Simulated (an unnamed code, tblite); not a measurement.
# Ti(OPh)F3 (C₆H₅F₃OTi): which spin state is lowest

Aim: set other spin states of Ti(OPh)F3 (C₆H₅F₃OTi) against its singlet, on many levels of theory.

Method: as each input shows; program: unnamed code, Gaussian basis.

The runs, in order: triplet, at the geometry of the singlet (GFN1-xTB, GFN2-xTB, PBE0-D4/def2-TZVP, PBE-D4/def2-TZVP, r2SCAN-D4/def2-TZVP); the singlet's energies come from earlier runs.

### Step 1. The relaxed structure

The geometry is that of the singlet, from an earlier relaxation (PBE-D4/def2-SVP).

16 atoms, charge 0, spin multiplicity 1.

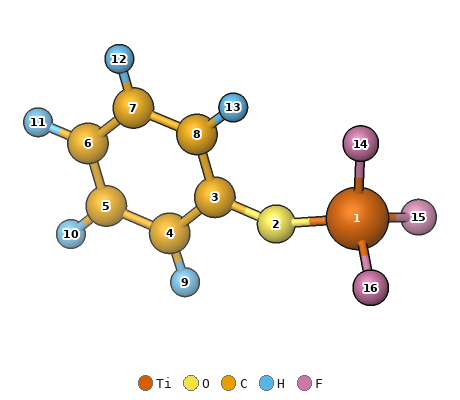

The structure; titanium orange, oxygen yellow, carbon amber, hydrogen blue, fluorine pink; atoms are numbered from 1 in the order of the file.

Formally the metal is d0. No spin-orbit coupling is included.

### Step 2. Triplet at the fixed geometry, GFN1-xTB

Tight binding, by tblite at 300 K electronic temperature and without a spin-polarisation term:

```python
tblite.interface.Calculator('GFN1-xTB', numbers, positions, charge=0, uhf=2).singlepoint()
```

Energy -1001.9827 eV.

### Step 3. Triplet at the fixed geometry, GFN2-xTB

Tight binding, by tblite at 300 K electronic temperature and without a spin-polarisation term:

```python
tblite.interface.Calculator('GFN2-xTB', numbers, positions, charge=0, uhf=2).singlepoint()
```

Energy -965.1525 eV.

### Step 4. Triplet at the fixed geometry, PBE0-D4/def2-TZVP

in.yaml

```yaml
crystal:
  periodic: [false, false, false]
  atoms:
    - {symbol: Ti, position_ang: [-1.207372, -1.567249, -2.491572]}
    - {symbol: O, position_ang: [-0.878611, -1.038867, -0.822456]}
    - {symbol: C, position_ang: [-0.225620, -0.239059, 0.061978]}
    - {symbol: C, position_ang: [-0.539259, -0.333215, 1.431534]}
    - {symbol: C, position_ang: [0.132389, 0.489956, 2.345639]}
    - {symbol: C, position_ang: [1.108406, 1.398778, 1.904247]}
    - {symbol: C, position_ang: [1.412805, 1.484296, 0.535134]}
    - {symbol: C, position_ang: [0.751232, 0.669577, -0.392589]}
    - {symbol: H, position_ang: [-1.304797, -1.052685, 1.755487]}
    - {symbol: H, position_ang: [-0.110750, 0.418572, 3.416700]}
    - {symbol: H, position_ang: [1.633032, 2.040410, 2.627606]}
    - {symbol: H, position_ang: [2.175309, 2.195193, 0.181884]}
    - {symbol: H, position_ang: [0.976705, 0.720793, -1.468425]}
    - {symbol: F, position_ang: [-0.106494, -0.702938, -3.553095]}
    - {symbol: F, position_ang: [-2.868419, -1.185197, -2.910725]}
    - {symbol: F, position_ang: [-0.948567, -3.298365, -2.621356]}
basis:
  gaussian: {orbitals: def2-TZVP}
magnetization: {spin_polarized: true, initial_magnetization: 2}
hamiltonian: {xc: pbe0, dispersion: d4}
scf: {omitted_lower_state_checks: [starts]}
output: {orbitals: {seedname: orbitals}}
```

Run with:

```sh
$ dft run in.yaml --threads 4 --pin off --events-out ev --progress --plain --max-ram 6963MiB
```

Standard output:

```text
Functional definition: PBE0
  name "PBE0"
  cite "Adamo & Barone, J. Chem. Phys. 110, 6158 (1999) doi:10.1063/1.478522"
  cite "Perdew, Burke & Ernzerhof, Phys. Rev. Lett. 77, 3865 (1996) doi:10.1103/PhysRevLett.77.3865"
  parent pbe
  parameter a = 0.25
  parameter kappa = 0.804
  parameter beta = 0.06672455060314922
  exchange = (1 - a)*pbe_x(kappa = kappa, mu = beta*pi^2/3) + a*exact_x
  correlation = pbe_c(beta = beta)
these checks for a lower state are left out or cut short: starts
2385 factors; their error is unknown
mean field evaluation 1: about -39585.2797 eV, gradient 6.8e1 eV
mean field evaluation 2: about -38791.0925 eV, gradient 4.6e2 eV
mean field evaluation 4: about -39600.4748 eV, gradient 2.5e1 eV
mean field evaluation 8: about -39604.0926 eV, gradient 8.6e-1 eV
mean field evaluation 16: about -39604.2640 eV, gradient 4.8e-1 eV
mean field evaluation 32: about -39604.2655 eV, gradient 3.1e-4 eV
mean field -39604.26548479 eV, -1455.4299118308 hartree, gradient 2.0e-5 eV, S^2 2.025578; 0 other end points of the search recorded, 0 dependent functions left out
reference -39604.26553613 eV, -1455.4299137173 hartree; 50, 48 occupied and 335, 337 virtual orbitals, 2385 factors
Total energy: -39604.67480728 eV, -1455.4449541549 hartree
Checks for a lower state left out: starts
```

Run time: 3.3 min. Hardware: 4 threads of Arm Neoverse V1, shared host; peak memory 2.3 GiB.

HOMO -3.80 eV, LUMO -5.68 eV (over both spins; with the spin held, an empty level of the minority spin lies below the top filled one); ⟨S²⟩ 2.026 (pure: 2.00).

### Step 5. Triplet at the fixed geometry, PBE-D4/def2-TZVP

start.molden holds the orbitals of an earlier run on this state, given as this run's starting guess.

Edit in.yaml of step 4 so:

```diff
@@ -20,5 +20,5 @@
 basis:
-  gaussian: {orbitals: def2-TZVP}
+  gaussian: {orbitals: def2-TZVP, initial_orbitals: start.molden}
 magnetization: {spin_polarized: true, initial_magnetization: 2}
-hamiltonian: {xc: pbe0, dispersion: d4}
+hamiltonian: {xc: pbe, dispersion: d4}
 scf: {omitted_lower_state_checks: [starts]}
```

Launched as before.

Standard output:

```text
Functional definition: PBE
  name "PBE"
  cite "Perdew, Burke & Ernzerhof, Phys. Rev. Lett. 77, 3865 (1996) doi:10.1103/PhysRevLett.77.3865"
  parent pbe
  parameter kappa = 0.804
  parameter beta = 0.06672455060314922
  exchange = pbe_x(kappa = kappa, mu = beta*pi^2/3)
  correlation = pbe_c(beta = beta)
these checks for a lower state are left out or cut short: starts
2332 factors; their error is unknown
mean field evaluation 1: about -39603.7879 eV, gradient 1.1e1 eV
mean field evaluation 2: about -39604.1950 eV, gradient 5.9e-1 eV
mean field evaluation 4: about -39604.1492 eV, gradient 5.3e-1 eV
mean field evaluation 8: about -39604.1500 eV, gradient 1.8e-4 eV
mean field evaluation 16: about -39604.1500 eV, gradient 5.6e-6 eV
mean field -39604.14998368 eV, -1455.4256672432 hartree, gradient 5.6e-6 eV, S^2 2.008304; 0 other end points of the search recorded, 0 dependent functions left out
reference -39604.15005399 eV, -1455.4256698269 hartree; 50, 48 occupied and 335, 337 virtual orbitals, 2332 factors
Total energy: -39604.62983381 eV, -1455.4433014104 hartree
Checks for a lower state left out: starts
```

Run time: 21 s. Hardware: 4 threads of Arm Neoverse V1, shared host; peak memory 0.94 GiB.

From the report: HOMO -2.90 eV, LUMO -6.26 eV (over both spins; with the spin held, an empty level of the minority spin lies below the top filled one); ⟨S²⟩ 2.008 (pure: 2.00).

### Step 6. Triplet at the fixed geometry, r2SCAN-D4/def2-TZVP

Edit in.yaml of step 5 so:

```diff
@@ -22,3 +22,3 @@
 magnetization: {spin_polarized: true, initial_magnetization: 2}
-hamiltonian: {xc: pbe, dispersion: d4}
+hamiltonian: {xc: r2scan, dispersion: d4}
 scf: {omitted_lower_state_checks: [starts]}
```

Launched as before.

Standard output:

```text
Functional definition: r2SCAN
  name "r2SCAN"
  cite "Furness, Kaplan, Ning, Perdew & Sun, J. Phys. Chem. Lett. 11, 8208 (2020) doi:10.1021/acs.jpclett.0c02405"
  cite "Furness, Kaplan, Ning, Perdew & Sun, J. Phys. Chem. Lett. 11, 9248 (2020) doi:10.1021/acs.jpclett.0c03077"
  parent r2scan
  parameter k0 = 0.174
  parameter k1 = 0.065
  parameter a1 = 4.9479
  exchange = r2scan_x(k0 = k0, k1 = k1, a1 = a1)
  correlation = r2scan_c
these checks for a lower state are left out or cut short: starts
2332 factors; their error is unknown
mean field evaluation 1: about -39619.1524 eV, gradient 5.9e0 eV
mean field evaluation 2: about -39619.3118 eV, gradient 2.8e-1 eV
mean field evaluation 4: about -39619.2704 eV, gradient 2.2e-1 eV
mean field evaluation 8: about -39619.2708 eV, gradient 4.3e-4 eV
mean field evaluation 16: about -39619.2708 eV, gradient 1.0e-5 eV
mean field -39619.27077710 eV, -1455.9813461520 hartree, gradient 1.0e-5 eV, S^2 2.031636; 0 other end points of the search recorded, 0 dependent functions left out
reference -39619.27080294 eV, -1455.9813471016 hartree; 50, 48 occupied and 335, 337 virtual orbitals, 2332 factors
Total energy: -39619.39832797 eV, -1455.9860335601 hartree
Checks for a lower state left out: starts
```

It took 91 s on 4 threads of Arm Neoverse V1, shared host; peak memory 2.2 GiB.

Report: HOMO -3.12 eV, LUMO -6.07 eV (over both spins; with the spin held, an empty level of the minority spin lies below the top filled one); ⟨S²⟩ 2.032 (pure: 2.00).

### Step 7. Triplet less singlet, vertical

The singlet's energies are those of its earlier runs, whose logs aren't repeated here.

```tsv
level	triplet less singlet, vertical (eV)	time
GFN1-xTB	+3.170	-
GFN2-xTB	+3.601	-
PBE-D4/def2-TZVP	+3.361	29 s
r2SCAN-D4/def2-TZVP	+3.289	1.8 min
PBE0-D4/def2-TZVP	+3.371	3.5 min
```

Times add the two runs. Tight binding without a spin term can't rank spin states.

### Step 8. Results

```
                                                quantity                                      value
triplet less singlet, vertical, functionals in def2-TZVP  +3.289 (r2SCAN-D4) to +3.371 eV (PBE0-D4)
```

All functionals put the triplet above the singlet, over a spread of 0.082 eV. The checks for a lower triplet were left out, so another state of that spin may lie lower. The singlet here is a closed shell; an open-shell singlet can lie lower. These are electronic energies, without zero-point motion, entropy or surroundings.
